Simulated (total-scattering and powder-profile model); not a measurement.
# EuS: G(r) from the crystal structure

EuS, cubic, space group Fm3̄m (No. 225), a = 5.957 Å. Total scattering of X-rays by this structure would give the G(r) below, computed and cut at Q = 25 Å⁻¹.

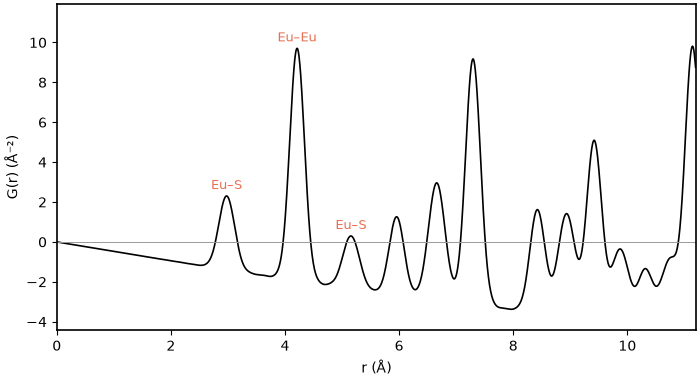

The first peak, at 2.98 Å, comes from Eu–S pairs: in the structure Eu has six S neighbours at 2.98 Å. Next come Eu–Eu pairs at 4.21 Å and S–S pairs at 4.21 Å. Below the first distance there are no pairs, so G(r) falls along −4πρ₀r, here with ρ₀ = 0.038 atoms/Å³. With X-rays a pair counts by the product of its electrons: Eu–Eu weighs 16 times as much as S–S.
